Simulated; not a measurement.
# LiGa₅O₈: crystal structure

LiGa₅O₈ (space group Pmna, No. 53), with a = 5.870 Å, b = 5.773 Å and c = 8.188 Å. Cell and atoms were relaxed with PBEsol.

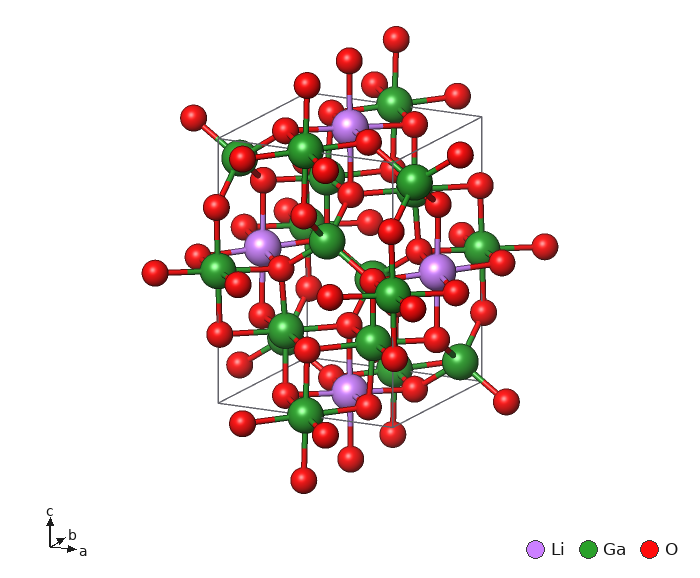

Thin lines mark the conventional cell. Atoms beyond the cell are drawn where they complete the neighbours of those inside.

Around each Li lie six O, at the corners of an octahedron, 2.04–2.08 Å away. Of the 10 Ga atoms in the cell, 4 have four O neighbours, 1.86–1.90 Å away, at the corners of a tetrahedron. The other 6 have six O neighbours, 1.95–2.06 Å away, at the corners of an octahedron. No two LiO₆ octahedra have an atom in common. Taken together, the bonds run through the whole crystal in three dimensions.

With 2 formula units in a cell of 277.5 Å³ the density is 5.79 g/cm³. The structure is taken as given: this run doesn't tell whether it is the form that the compound takes at room conditions.

Run time: 32 s on 4 threads of Intel Xeon 6975P-C (Granite Rapids), shared host (cell relaxation, PBEsol, LiGa5O8, 28 atoms, k-mesh 5×5×4, cutoff 420 eV).
